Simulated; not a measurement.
## Geometry relaxation, with input and output: InSb

System: InSb (2 atoms in the cell).
Method: DFT PBEsol, scalar-relativistic, plane waves, PAW, no spin polarisation.

The structure derives from an entry of the Crystallography Open Database.

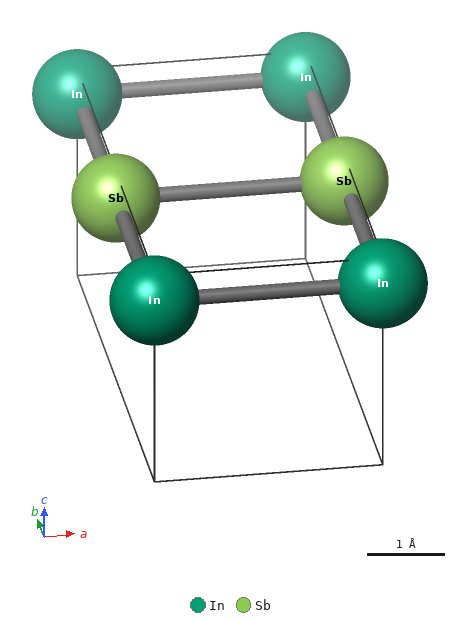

The input geometry (ball-and-stick view of the cell of the calculation, seen at an oblique angle).

The input
```yaml
crystal:
  lattice:
    - [3.0272830846, 0.0, 0.0]
    - [0.0, 6.1075391597, 0.0]
    - [0.0, 0.0, 3.0269167939]
  atoms:
    - { symbol: In, position: [0.0, 0.0, -0.123152017] }
    - { symbol: Sb, position: [0.0, 0.5, 0.873152017] }
basis:
  ecutwfc: 420
  ecutrho_ratio: 4
kpoints:
  mp_grid: { grid: [12, 6, 12] }
hamiltonian:
  xc: pbesol
scf:
  occupations: { method: gaussian, width: 0.05 }
output:
  forces: true
  stress: true
  eigenvalues: true
relax:
  f_tol: 0.01
  max_steps: 30
  cell: { stress_tol: 0.04 }
```

Machine: 8 threads of Intel Xeon @ 2.50GHz (Skylake/Cascade Lake), 189 GiB of memory available, shared host.

Run as:
```bash
dft run input.yaml --threads 8 --pin off --max-ram 15360MiB --backend cpu --events-out ev --progress --plain --runs-dir out
```

Output
```
Engine: dft, x86_64-unknown-linux-gnu
Pseudopotentials: kind: paw
Pseudopotential: In, paw, valence charge 13, recommended cutoff 420 eV (normal), In.paw
Pseudopotential: Sb, paw, valence charge 15, recommended cutoff 420 eV (normal), Sb.paw
Functional definition: PBEsol
  exchange = pbesol_x
  correlation = pbesol_c
Crystal: 2 atoms, lattice volume = 55.965 Å³
Basis set: ecut = 420 eV, 1077 PW (Γ), exchange–correlation on 48×90×48 points (8 copies of the dense FFT grid, shifted against one another)
Bands: 18, of which v1, the nominal top of the filled ones, is band 14 counted from 1 (13 counted from 0)
Symmetry: 4 space group operations
Space group: Pmm2 (ITA 25), of the structure as read, at distance tolerance 3.8e-5 Å
k-points: 196 of 864 (time reversal used)
Non-local potential: In, projectors of the file, l = 0: 2, l = 1: 2, l = 2: 2, l = 3: 2
Non-local potential: Sb, projectors of the file, l = 0: 2, l = 1: 2, l = 2: 2, l = 3: 2
PAW form: soft (Blöchl's): semilocal exchange-correlation on the pseudo side does not see the compensation charge
PAW frozen core: In, regenerated for the run's functional, and the local potential with it (the file was generated under x = pbe(κ = 0.804, μ = 0.2195149727645171), c = pbe(β = 0.06672455060314922))
PAW frozen core: Sb, regenerated for the run's functional, and the local potential with it (the file was generated under x = pbe(κ = 0.804, μ = 0.2195149727645171), c = pbe(β = 0.06672455060314922))
PAW one-centre angular grid: In, 590 points (default); XC on 64 Gauss nodes
PAW one-centre angular grid: Sb, 590 points (default); XC on 64 Gauss nodes
Initial density: superposition of atomic densities (neutral atoms: chi_scale 0, normalization atom), corrected by the library's trained network
Initial wavefunctions: pseudopotential atomic-orbital guess
Functional: x = pbesol(κ = 0.804, μ = 0.12345679012345678), c = pbesol(β = 0.046)
SCF iter   1: F=—  HF=-11933.420044 eV  |F-HF|=—  |Δ(HF+E_count)|=         —  Δρ=2.95e-3  dr2=4.39e-3  ethr=1.77e-3  ⟨swp⟩=6.1  Hψ=17934  notcnv=0
preconditioner: auto → Kerker (q_TF=auto, 2.431 Å⁻¹)  [metal: Δε(μ)=0.055 eV  Ē_g=13.945 eV  σ=0.050 eV  W_gap=0.48  n_scr=16 (ndim 8)  ℏωp=21.1 eV  f_vac=0.000  D(μ)=0.55/eV (n_scr^D=2)]
SCF iter   2: F=—  HF=-11933.416400 eV  |F-HF|=—  |Δ(HF+E_count)|=   3.64e-3  Δρ=1.70e-3  dr2=1.67e-3  ethr=1.57e-5  ⟨swp⟩=2.2  Hψ=6771  notcnv=0
SCF iter   3: F=—  HF=-11933.415837 eV  |F-HF|=—  |Δ(HF+E_count)|=   5.62e-4  Δρ=6.06e-4  dr2=1.62e-4  ethr=5.97e-6  ⟨swp⟩=2.0  Hψ=6245  notcnv=0
SCF iter   4: F=—  HF=-11933.415771 eV  |F-HF|=—  |Δ(HF+E_count)|=   6.62e-5  Δρ=2.04e-4  dr2=5.35e-5  ethr=5.78e-7  ⟨swp⟩=2.0  Hψ=6144  notcnv=0
SCF iter   5: F=—  HF=-11933.415762 eV  |F-HF|=—  |Δ(HF+E_count)|=   9.08e-6  Δρ=1.11e-4  dr2=1.27e-5  ethr=1.91e-7  ⟨swp⟩=1.1  Hψ=3515  notcnv=0
SCF iter   6: F=—  HF=-11933.415759 eV  |F-HF|=—  |Δ(HF+E_count)|=   3.08e-6  Δρ=2.48e-5  dr2=6.40e-7  ethr=4.55e-8  ⟨swp⟩=2.7  Hψ=5428  notcnv=0
SCF iter   7: F=-11933.415759 eV  HF=-11933.415759 eV  |F-HF|=1.47e-8  |Δ(HF+E_count)|=   1.32e-7  Δρ=3.30e-6  dr2=2.31e-8  ethr=3.57e-10  ⟨swp⟩=4.0  Hψ=15988  notcnv=0
SCF 1 converged in 7 iterations: F = -11933.415759 eV  dr2 = 2.31e-8
  greatest PAW one-centre occupation: 0.996 electrons in one spin orbital (limit 2), on the Sb atom at site 1 (counted from 0), in its partial waves of l = 2
relax step   1: F+E_penalty+E_count = -11933.41575886 eV  Δ(F+E_penalty+E_count) = +0.000e0 eV  max|allowed force component| = 2.851e-4 eV/Å  Δτ_max = 0.0000 Å  P = -0.003 GPa  Ω = 55.965 Å³  (7 SCF iters, dr2 threshold 1.00e-7 eV, accepted)
Initial density: handed on by an earlier stage of this run
Initial wavefunctions: pseudopotential atomic-orbital guess (no wavefunctions were taken with the density)
iter 1 solved again at ethr=4.00e-7 eV; its pass at ethr=3.10e-3 eV (dr2=1.12e-4 eV) is discarded
SCF iter   1: F=—  HF=-11933.415758 eV  |F-HF|=—  |Δ(HF+E_count)|=         —  Δρ=3.84e-6  dr2=2.58e-8  ethr=4.00e-7  ⟨swp⟩=3.0  Hψ=27298  notcnv=0
eigensolver tolerance schedule: the retry pair's looser diagonalisation over-reported the residual by 4331.41 of it (diagonalisation noise at 1.27 of the residual, at the tolerance the schedule requests for it); recorded, not acted on — ethr = c·dr2/N_el stays at c = 1.0e-1
preconditioner: auto → Kerker (q_TF=auto, 2.431 Å⁻¹)  [metal: Δε(μ)=0.052 eV  Ē_g=14.010 eV  σ=0.050 eV  W_gap=0.45  n_scr=16 (ndim 8)  ℏωp=21.1 eV  f_vac=0.000  D(μ)=0.53/eV (n_scr^D=2)]
SCF iter   2: F=—  HF=-11933.415759 eV  |F-HF|=—  |Δ(HF+E_count)|=   1.24e-6  Δρ=2.58e-6  dr2=1.38e-8  ethr=9.23e-11  ⟨swp⟩=3.0  Hψ=7276  notcnv=0
SCF iter   3: F=—  HF=-11933.415759 eV  |F-HF|=—  |Δ(HF+E_count)|=   1.69e-9  Δρ=1.71e-6  dr2=4.97e-9  ethr=4.92e-11  ⟨swp⟩=1.9  Hψ=4885  notcnv=0
SCF iter   4: F=—  HF=-11933.415759 eV  |F-HF|=—  |Δ(HF+E_count)|=  9.95e-10  Δρ=1.19e-6  dr2=4.80e-10  ethr=1.77e-11  ⟨swp⟩=2.0  Hψ=3926  notcnv=0
SCF iter   5: F=—  HF=-11933.415759 eV  |F-HF|=—  |Δ(HF+E_count)|=  2.09e-10  Δρ=3.91e-7  dr2=6.06e-11  ethr=1.72e-12  ⟨swp⟩=2.4  Hψ=5884  notcnv=0
SCF iter   6: F=-11933.415759 eV  HF=-11933.415759 eV  |F-HF|=1.82e-12  |Δ(HF+E_count)|=  2.18e-11  Δρ=5.42e-8  dr2=1.40e-12  ethr=1.00e-12  ⟨swp⟩=4.6  Hψ=16637  notcnv=0
SCF 2 converged in 6 iterations: F = -11933.415759 eV  dr2 = 1.40e-12
relax step   2: F+E_penalty+E_count = -11933.41575887 eV  Δ(F+E_penalty+E_count) = -1.016e-8 eV  max|allowed force component| = 2.852e-4 eV/Å  Δτ_max = 0.0000 Å  P = -0.003 GPa  Ω = 55.965 Å³  stress off target by 2.73e-2 GPa  SCF on the basis re-selected at this cell (its energy is not comparable with the rows above)  (6 SCF iters)
```

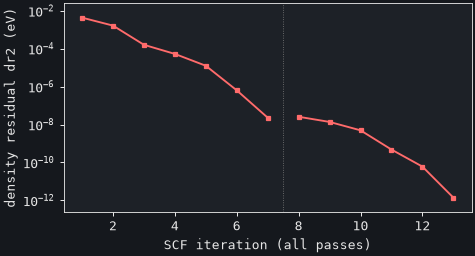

Convergence of the self-consistent field: density residual dr2 against the SCF iteration. The dotted lines part the SCF passes of the relaxation: geometry steps, rejected trials and re-solves on a re-selected basis. The passes take 7 and 6 iterations.

```
basis re-selected at this cell: Δ(F+E_penalty+E_count) = -1.016e-8 eV, ΔP = -0.000 GPa vs the last step (what re-selecting the basis moved, of the pressure what is left beyond the Pulay correction that the steps carried, after the strain that the cell walked since its last selection, with what the two solves' SCF thresholds leave and, on support functions, any second-order correction that the steps lacked; it is no measure of the basis error at this ecutwfc). This SCF's stress stands 2.73e-2 GPa from its target on what of the cell is left free (relax.cell.stress_tol is 4.00e-2 GPa) and its largest allowed force component is 2.85e-4 eV/Å (relax.f_tol is 1.00e-2 eV/Å): within both
SCF converged after 6 iterations
Free energy (F): -11933.415759 eV
Harris-Foulkes:  -11933.415759 eV  (|F-HF|=1.82e-12)
Internal energy: -11933.415100 eV  (E = F + TS)
E sigma→0 (E₀):  -11933.415430 eV
Entropy (-TS):   -0.000658 eV (-0.329 meV/atom)
Fermi energy:    9.876271 eV
--- Per-component energies (eV) ---
  E_band       = -195.321813
  E_kinetic    = 449.894485
  E_local      = -2696.258494  (includes V_loc(G=0)·N_el)
  E_nonlocal   = 731.652542
  E_hartree    = 1155.253469
  E_xc         = -351.632224
  E_vxc        = -197.251065  (∫ρ·V_xc dr)
  E_paw        = -8581.767696  (= ΣΔE_a)
  E_vpaw       = -793.866210  (= ΣTr[D̂ρ^β])
  E_aug_tail   = 0.000023  (compensation charges beyond the density's cutoff)
  E_ewald      = -2641.124964
  E_core_change = 0.567760  (= ΣΔE_core)
  E_smearing   = -0.000658  (= −TS)
  E_closure    = 0.000000  (closes the sum)
  Σ components = -11933.415759   (vs F -11933.415759, Δ=0.00e0)
--- Forces (eV/Å), atoms counted from 1 ---
  atom   1  In     0.00000000     0.00000000    -0.00028516
  atom   2  Sb    -0.00000000     0.00000000     0.00028516
  max |Σ_I F_I| component: 6.74e-11 eV/Å
--- Stress (GPa, compression-positive) ---
       -0.027328      -0.000000      -0.000000
       -0.000000       0.023853      -0.000000
       -0.000000      -0.000000      -0.006249
  P = ⅓ Tr σ = -0.0032 GPa (-0.032 kbar)
--- Band table (eV; the first three rows and the last of 196) ---
  k-point 0: bands = ["-19.2366", "-19.0957", "-19.0095", "-19.0033", "-19.0033", "-5.0944", "-4.8709", "-4.4483", "-4.4482", "-4.3385", "-2.0221", "2.8628", "5.0155", "14.2605", "14.2643", "15.1855", "18.0604", "18.5926"]
  k-point 1: bands = ["-19.2268", "-19.0914", "-19.0134", "-19.0077", "-19.0030", "-5.0680", "-4.8538", "-4.4675", "-4.4468", "-4.3527", "-1.9115", "2.9747", "5.1291", "12.9707", "14.3734", "15.3060", "17.6626", "18.4728"]
  k-point 2: bands = ["-19.2029", "-19.0767", "-19.0239", "-19.0198", "-19.0020", "-5.0101", "-4.7927", "-4.5195", "-4.4425", "-4.3911", "-1.5814", "3.3148", "5.4600", "10.7947", "14.7013", "15.4276", "15.6424", "18.0775"]
  k-point 195: bands = ["-19.1392", "-19.0617", "-19.0617", "-18.9803", "-18.9230", "-4.8644", "-4.6812", "-4.6811", "-4.4689", "-4.1247", "3.8967", "7.0856", "7.0874", "8.3668", "10.1073", "10.1085", "12.8239", "14.4722"]
--- Relaxed structure (1 steps of the walk, 1 accepted, 1 SCFs on fresh bases) ---
  F+E_penalty+E_count = -11933.41575887 eV   max|allowed force component| = 2.852e-4 eV/Å   (the final SCF, on the basis selected at the relaxed cell)
  cell:  # Å, volume = 55.9654 Å³
    - [3.0272830846, 0.0, 0.0]
    - [0.0, 6.1075391597, 0.0]
    - [0.0, 0.0, 3.0269167939]
  atoms:
    - { symbol: In, position: [0.0, 0.0, -0.12315201700000003] }
    - { symbol: Sb, position: [0.0, 0.5, 0.8731520170000001] }
```

Trajectory as extended XYZ (Å, eV, eV/Å), 2 frames, from step=1 to step=2
```
2
Lattice="3.0273 0.0000 0.0000 0.0000 6.1075 0.0000 0.0000 0.0000 3.0269" Properties=species:S:1:pos:R:3:forces:R:3 step=1 energy=-11933.41576 pressure_GPa=-0.00
In    0.0000    0.0000   -0.3728    0.0000   0.0000  -0.0003
Sb    0.0000    3.0538    2.6430    0.0000   0.0000   0.0003
2
Lattice="3.0273 0.0000 0.0000 0.0000 6.1075 0.0000 0.0000 0.0000 3.0269" Properties=species:S:1:pos:R:3:forces:R:3 step=2 energy=-11933.41576 pressure_GPa=-0.00
In    0.0000    0.0000   -0.3728    0.0000   0.0000  -0.0003
Sb    0.0000    3.0538    2.6430    0.0000   0.0000   0.0003
```

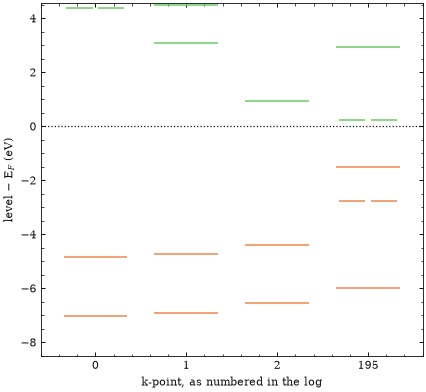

Kohn–Sham levels near the Fermi level (dotted) at the few k-points that the log prints; levels within 0.02 eV of each other stand side by side. The system is metallic on the full mesh.

Results in brief

- outcome: converged
- space group (tolerance 0.01 Å): Pmm2 (25)
- electrons treated: 28
- free energy: −11933.4158 eV
- Fermi energy: 9.876 eV
- gap on the k-point mesh: none (metallic)
- pressure: 0.00 GPa
- final volume: 55.97 Å³
- largest force (length of the vector) at the end: under 0.001 eV/Å
- final cell: a = 3.027 Å, b = 6.108 Å, c = 3.027 Å, α = 90.00°, β = 90.00°, γ = 90.00°
- wall time: 13 s (CPU time 88 s)
- peak memory: 0.65 GiB
